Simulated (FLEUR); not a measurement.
# MnAs: a ladder in all numerical settings together, part 3 of 3

Two starts of MnAs are run at each rung of all numerical settings together. Which rung is enough?

FLEUR MaX-R8.1; PBE; all-electron FLAPW, Dirac cores, scalar-relativistic bands.

So far, largest spin moment in the muffin-tin sphere (μB): step 2 (rung 1 (Kmax 2.34 1/bohr, mesh 4×4×2), start ferro ++) 2.86; step 5 (rung 2 (Kmax 2.88 1/bohr, mesh 6×6×6), start antiferro +-) 3.16; step 6 (rung 3 (Kmax 3.6 1/bohr, mesh 8×8×8), start ferro ++) 3.33; step 7 (rung 3 (Kmax 3.6 1/bohr, mesh 8×8×8), start antiferro +-) 3.17; step 8 (rung 4 (Kmax 4.14 1/bohr, mesh 12×12×6), start ferro ++) 3.35.

The database entry behind the starting cell differs from later determinations by our own check (0.1 to 0.3 % short, probably kX units), so it need not match the best structure at ambient conditions.

### 9. Rung 4 (Kmax 4.14 1/bohr, mesh 12×12×6), start antiferro +-

Contents of inp.xml:

```
<?xml version="1.0" encoding="UTF-8" standalone="no"?>
<fleurInput fleurInputVersion="0.39">
   <comment>
      MnAs
   </comment>
   <calculationSetup>
      <cutoffs Kmax="4.14" Gmax="12.4" GmaxXC="12.4" numbands="0"/>
      <scfLoop itmax="90" minDistance="0.00002" maxIterBroyd="15" imix="Anderson" alpha="0.05" precondParam="0.0" spinf="2.0" sdNocoIR="T"/>
      <coreElectrons ctail="T" frcor="F" kcrel="0" coretail_lmax="0"/>
      <xcFunctional name="pbe" relativisticCorrections="F"/>
      <magnetism jspins="2"/>
      <soc l_soc="F" theta="0.0" phi="0.0" spav="F"/>
      <expertModes spex="0" secvar="F"/>
      <geometryOptimization l_f="F" forcealpha="1.0" forcemix="BFGS" epsdisp="0.00001" epsforce="0.00001"/>
      <ldaU l_linMix="F" mixParam="0.05" spinf="1.0"/>
   </calculationSetup>
   <cell>
      <bzIntegration valenceElectrons="60.0" mode="hist" fermiSmearingEnergy="0.00183747">
         <kPointListSelection listName="default-1"/>
         <xi:include xmlns:xi="http://www.w3.org/2001/XInclude" href="kpts.xml"> </xi:include>
      </bzIntegration>
      <xi:include xmlns:xi="http://www.w3.org/2001/XInclude" href="sym.xml"> </xi:include>
      <bulkLattice scale="1.0">
         <bravaisMatrix>
            <row-1>    7.0108839222282047     0.0000000000188973     0.0000000000000000</row-1>
            <row-2>   -3.5054419611141023     6.0716035796279417     0.0000000000000000</row-2>
            <row-3>    0.0000000000000000     0.0000000000000000    10.7544313750985996</row-3>
         </bravaisMatrix>
      </bulkLattice>
   </cell>
   <atomSpecies>
      <species name="Manganese 3.501" element="Mn" atomicNumber="25">
         <mtSphere radius="2.37" gridPoints="783" logIncrement="0.016"/>
         <atomicCutoffs lmax="10" lnonsphr="8"/>
         <electronConfig flipSpins="F">
            <coreConfig>(1s1/2) (2s1/2) (2p1/2) (2p3/2)</coreConfig>
            <valenceConfig>(3s1/2) (3p1/2) (3p3/2) (4s1/2) (3d3/2) (3d5/2)</valenceConfig>
            <stateOccupation state="(3d3/2)" spinUp="1.2505" spinDown="0.7495"/>
            <stateOccupation state="(3d5/2)" spinUp="3.0" spinDown="0.0"/>
         </electronConfig>
         <energyParameters s="4" p="4" d="3" f="4"/>
         <lo type="SCLO" l="0" n="3" eDeriv="0"/>
         <lo type="SCLO" l="1" n="3" eDeriv="0"/>
      </species>
      <species name="Manganese -3.501" element="Mn" atomicNumber="25">
         <mtSphere radius="2.37" gridPoints="783" logIncrement="0.016"/>
         <atomicCutoffs lmax="10" lnonsphr="8"/>
         <electronConfig flipSpins="F">
            <coreConfig>(1s1/2) (2s1/2) (2p1/2) (2p3/2)</coreConfig>
            <valenceConfig>(3s1/2) (3p1/2) (3p3/2) (4s1/2) (3d3/2) (3d5/2)</valenceConfig>
            <stateOccupation state="(3d3/2)" spinUp="0.7495" spinDown="1.2505"/>
            <stateOccupation state="(3d5/2)" spinUp="0.0" spinDown="3.0"/>
         </electronConfig>
         <energyParameters s="4" p="4" d="3" f="4"/>
         <lo type="SCLO" l="0" n="3" eDeriv="0"/>
         <lo type="SCLO" l="1" n="3" eDeriv="0"/>
      </species>
      <species name="Arsenic (As)" element="As" atomicNumber="33">
         <mtSphere radius="2.37" gridPoints="783" logIncrement="0.016"/>
         <atomicCutoffs lmax="10" lnonsphr="8"/>
         <electronConfig flipSpins="F">
            <coreConfig>(1s1/2) (2s1/2) (2p1/2) (2p3/2) (3s1/2) (3p1/2) (3p3/2)</coreConfig>
            <valenceConfig>(4s1/2) (3d3/2) (3d5/2) (4p1/2) (4p3/2)</valenceConfig>
            <stateOccupation state="(4p1/2)" spinUp="0.500000" spinDown="0.500000"/>
            <stateOccupation state="(4p3/2)" spinUp="1.000000" spinDown="1.000000"/>
         </electronConfig>
         <energyParameters s="4" p="4" d="3" f="4"/>
      </species>
   </atomSpecies>
   <atomGroups>
      <atomGroup species="Manganese 3.501">
         <relPos label="                   1">.0000000000 .0000000000 .0000000000</relPos>
         <force calculate="T" relaxXYZ="TTT"/>
      </atomGroup>
      <atomGroup species="Manganese -3.501">
         <relPos label="                   2">.0000000000 .0000000000 1.000/2.000</relPos>
         <force calculate="T" relaxXYZ="TTT"/>
      </atomGroup>
      <atomGroup species="Arsenic (As)">
         <relPos label="                   3">1.000/3.000 -1.000/3.000 1.000/4.000</relPos>
         <relPos label="                   4">-1.000/3.000 1.000/3.000 -1.000/4.000</relPos>
         <force calculate="T" relaxXYZ="TTT"/>
      </atomGroup>
   </atomGroups>
   <output dos="F" band="F" slice="F">
      <bandDOS minEnergy="-.5*Htr" maxEnergy="0.5*Htr" sigma="0.015" storeEVData="T"/>
      <plotting iplot="0" polar="F">
         <plot TwoD="T" vec1="  1.0  0.0  0.0" vec2="  0.0  1.0  0.0" vec3="  0.0  0.0  1.0" zero="  0.0  0.0  0.0" file="plot"/>
      </plotting>
      <moessbauerParams electricFieldGradient="F" isomerShift="F" coreHyperfine="F" valenceHyperfine="F"/>
   </output>
</fleurInput>
```

Contents of crystal.txt:

```
MnAs
&input film=F cartesian=F /
3.70999999998  0.00000000001  0.00000000000
-1.85499999999  3.21295424802  0.00000000000
0.00000000000  0.00000000000  5.69100000000
1.8897261246
1.0 1.0 1.0

4
25 0.00000000000  0.00000000000  0.00000000000 : 3.501
25 0.00000000000  0.00000000000  0.50000000000 : -3.501
33 0.33333333333  0.66666666667  0.25000000000
33 0.66666666667  0.33333333333  0.75000000000

&kpt div1=12 div2=12 div3=6 gamma=T /
```

Command:

```sh
$ OMP_NUM_THREADS=1 inpgen -f crystal.txt > inpgen.log  # inp.xml is then edited as shown
$ OMP_NUM_THREADS=1 mpirun -n 4 fleur_MPI > fleur.log
```

The log of the run:

```text
[banner, memory and clock lines left out]
Welcome to FLEUR        (www.flapw.de)
      MaX-Release 8.1          (www.max-centre.eu)

 ========== k-point set info ==========
 Selected k-point list: default-1
 k-point list type: mesh
 12 x 12 x 6
 Number of k points: 100

 [... set-up left out ...]
 Iteration:     1   Distance:       6.94472386 me/bohr^3
 Iteration:     2   Distance:       6.07905356 me/bohr^3
 Iteration:     3   Distance:       5.34283619 me/bohr^3
 Iteration:     4   Distance:       2.32707259 me/bohr^3
 Iteration:     5   Distance:       1.78107775 me/bohr^3
[...]
<sumOfEigenvalues value="    -3949.1648605569">
               <coreElectrons value="-3905.3351459884"/>
               <valenceElectrons value="-43.8297145685"/>
            </sumOfEigenvalues>
         [... left out ...]
            <freeEnergy value="-6839.4995348913"/>
            <extrapolationTo0K value="-6839.4989437139"/>
         </totalEnergy>
         <densityConvergence units="me/bohr^3">
            <chargeDensity spin="1" distance="0.0000062438"/>
            <chargeDensity spin="2" distance="0.0000056875"/>
            <overallChargeDensity distance="0.0000081703"/>
            <spinDensity distance="0.0000087127"/>
         </densityConvergence>
      </iteration>
```

It took 3.3 min on 4 MPI ranks of Arm Neoverse V1, shared host; peak memory 0.37 GiB; 13 min of CPU time.

This step gave:

- free energy: -186112.2636 eV
- program's band gap on this mesh (in a metal only a level spacing): 1.94e-8 eV
- magnetization: 0 μB
- final state: antiferromagnetic
- largest moment: 3.164 μB

This start lies +111.2 meV a seeded atom from the first, a change of -2.7 meV since rung 3; its largest moment is 3.16 μB.

### 10. An attempt with other settings

A slip in the input shows what the program catches and what it lets pass.

Contents of inp.xml:

```
<?xml version="1.0" encoding="UTF-8" standalone="no"?>
<fleurInput fleurInputVersion="0.39">
   <comment>
      MnAs
   </comment>
   <calculationSetup>
      <cutoffs Kmax="3.6" Gmax="10.8" GmaxXC="10.8" numbands="0"/>
      <scfLoop itmax="75" minDistance="0.00002" maxIterBroyd="15" imix="Anderson" alpha="small" precondParam="0.0" spinf="2.0" sdNocoIR="T"/>
      <coreElectrons ctail="T" frcor="F" kcrel="0" coretail_lmax="0"/>
      <xcFunctional name="pbe" relativisticCorrections="F"/>
      <magnetism jspins="2"/>
      <soc l_soc="F" theta="0.0" phi="0.0" spav="F"/>
      <expertModes spex="0" secvar="F"/>
      <geometryOptimization l_f="F" forcealpha="1.0" forcemix="BFGS" epsdisp="0.00001" epsforce="0.00001"/>
      <ldaU l_linMix="F" mixParam="0.05" spinf="1.0"/>
   </calculationSetup>
   <cell>
      <bzIntegration valenceElectrons="60.0" mode="hist" fermiSmearingEnergy="0.00183747">
         <kPointListSelection listName="default-1"/>
         <xi:include xmlns:xi="http://www.w3.org/2001/XInclude" href="kpts.xml"> </xi:include>
      </bzIntegration>
      <xi:include xmlns:xi="http://www.w3.org/2001/XInclude" href="sym.xml"> </xi:include>
      <bulkLattice scale="1.0">
         <bravaisMatrix>
            <row-1>    7.0108839222282047     0.0000000000188973     0.0000000000000000</row-1>
            <row-2>   -3.5054419611141023     6.0716035796279417     0.0000000000000000</row-2>
            <row-3>    0.0000000000000000     0.0000000000000000    10.7544313750985996</row-3>
         </bravaisMatrix>
      </bulkLattice>
   </cell>
   <atomSpecies>
      <species name="Manganese 3.501" element="Mn" atomicNumber="25">
         <mtSphere radius="2.37" gridPoints="783" logIncrement="0.016"/>
         <atomicCutoffs lmax="8" lnonsphr="6"/>
         <electronConfig flipSpins="F">
            <coreConfig>(1s1/2) (2s1/2) (2p1/2) (2p3/2)</coreConfig>
            <valenceConfig>(3s1/2) (3p1/2) (3p3/2) (4s1/2) (3d3/2) (3d5/2)</valenceConfig>
            <stateOccupation state="(3d3/2)" spinUp="1.2505" spinDown="0.7495"/>
            <stateOccupation state="(3d5/2)" spinUp="3.0" spinDown="0.0"/>
         </electronConfig>
         <energyParameters s="4" p="4" d="3" f="4"/>
         <lo type="SCLO" l="0" n="3" eDeriv="0"/>
         <lo type="SCLO" l="1" n="3" eDeriv="0"/>
      </species>
      <species name="Arsenic (As)" element="As" atomicNumber="33">
         <mtSphere radius="2.37" gridPoints="783" logIncrement="0.016"/>
         <atomicCutoffs lmax="8" lnonsphr="6"/>
         <electronConfig flipSpins="F">
            <coreConfig>(1s1/2) (2s1/2) (2p1/2) (2p3/2) (3s1/2) (3p1/2) (3p3/2)</coreConfig>
            <valenceConfig>(4s1/2) (3d3/2) (3d5/2) (4p1/2) (4p3/2)</valenceConfig>
            <stateOccupation state="(4p1/2)" spinUp="0.500000" spinDown="0.500000"/>
            <stateOccupation state="(4p3/2)" spinUp="1.000000" spinDown="1.000000"/>
         </electronConfig>
         <energyParameters s="4" p="4" d="3" f="4"/>
      </species>
   </atomSpecies>
   <atomGroups>
      <atomGroup species="Manganese 3.501">
         <relPos label="                   1">.0000000000 .0000000000 .0000000000</relPos>
         <relPos label="                   2">.0000000000 .0000000000 1.000/2.000</relPos>
         <force calculate="T" relaxXYZ="TTT"/>
      </atomGroup>
      <atomGroup species="Arsenic (As)">
         <relPos label="                   3">1.000/3.000 -1.000/3.000 1.000/4.000</relPos>
         <relPos label="                   4">-1.000/3.000 1.000/3.000 -1.000/4.000</relPos>
         <force calculate="T" relaxXYZ="TTT"/>
      </atomGroup>
   </atomGroups>
   <output dos="F" band="F" slice="F">
      <bandDOS minEnergy="-.5*Htr" maxEnergy="0.5*Htr" sigma="0.015" storeEVData="T"/>
      <plotting iplot="0" polar="F">
         <plot TwoD="T" vec1="  1.0  0.0  0.0" vec2="  0.0  1.0  0.0" vec3="  0.0  0.0  1.0" zero="  0.0  0.0  0.0" file="plot"/>
      </plotting>
      <moessbauerParams electricFieldGradient="F" isomerShift="F" coreHyperfine="F" valenceHyperfine="F"/>
   </output>
</fleurInput>
```

Contents of crystal.txt:

```
MnAs
&input film=F cartesian=F /
3.70999999998  0.00000000001  0.00000000000
-1.85499999999  3.21295424802  0.00000000000
0.00000000000  0.00000000000  5.69100000000
1.8897261246
1.0 1.0 1.0

4
25 0.00000000000  0.00000000000  0.00000000000 : 3.501
25 0.00000000000  0.00000000000  0.50000000000 : 3.501
33 0.33333333333  0.66666666667  0.25000000000
33 0.66666666667  0.33333333333  0.75000000000

&kpt div1=12 div2=12 div3=6 gamma=T /
```

The log of the run:

```text
Welcome to FLEUR        (www.flapw.de)
      MaX-Release 8.1          (www.max-centre.eu)
 Unknown character string found: small
 Defined variables:
Pi = 3.1415926536
Deg = .0174532925
Ang = 1.8897261248
nm = 18.8972612477
pm = .0188972612
Bohr = 1.0000000000
Htr = 1.0000000000
eV = .0367493222
Ry = .5000000000
up = 999.0000000000
down = -999.0000000000
**************FLEUR-Error*****************
Error message: Error in expression:Unknown character string found: small
Error occurred in subroutine: calculator
Error from PE:0/4
*****************************************

Memory (rank 0): 0.026 GB (peak 0.025 GB)
```

Run time: 2.5 s. Hardware: 4 MPI ranks; peak memory 0.1 GiB.

The program refused the input before any cycle.

The program's message: “Error in expression:Unknown character string found: small”

The fault in the input: a word for a number.

The field takes a number or an expression of known constants, and this word is neither.

### 11. The rungs together

Ladder, by row:

```
rung  Kmax (1/bohr)     mesh  lmax, lnonsphr  state from the first start  state from the second start  second less first (meV a seeded atom)  moment, first (μB)  moment, second (μB)  CPU time (s), all starts
   1           2.34    4x4x2            6, 4               ferromagnetic            antiferromagnetic                                   88.8               2.858                2.977                     45.78
   2           2.88    6x6x6            6, 6               ferromagnetic            antiferromagnetic                                  96.09               3.371                3.162                     99.63
   3            3.6    8x8x8            8, 6               ferromagnetic            antiferromagnetic                                  113.9               3.326                3.169                     374.3
   4           4.14  12x12x6           10, 8               ferromagnetic            antiferromagnetic                                  111.2               3.346                3.164                      1265
```

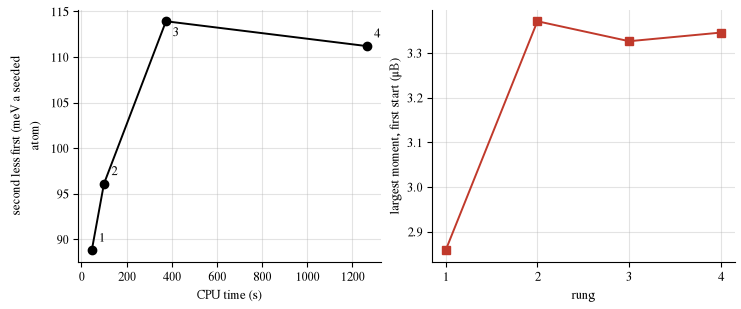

Result against cost, rungs numbered as in the table, and the moment by rung.

### 12. Outcome

| Property | Result |
| --- | --- |
| range of the moment in the table, first start | 2.86 to 3.37 μB |
| range of CPU time | 46 s to 21 min |
| range of the energy difference | 88.8 to 114 meV a seeded atom |
| first rung from which all stay within 5.6 meV of the last, moments within 0.06 μB | 3 |

From rung 3 on the result stays within 2.7 meV of the last rung, inside the margin of 5.6 meV (5 % of the last value, 2 meV at least; moments within 0.06 μB), at 30 % of the last rung's cost. The first start ends lower on every rung, so the sign of the difference is steady; whether functional and cell give the true order is another matter. Differences are of free energies, so a wide smearing enters them.

[Logs and program files are shortened in this print: banners, set-up blocks, solver, clock and traceback lines can be left out without a mark of their own.]

[Logs are printed without paths, hosts, clocks, repeated set-up lines and the standing remarks that a program may print on its own settings, such as how far it seeks lower states.]

[Hosts, paths, dates, database ids (printed as entryN), source tags and the programs' standing remarks are cut or masked in the printed files.]

[Where a cell is said to come from a database of computed structures, the database is the Materials Project.]
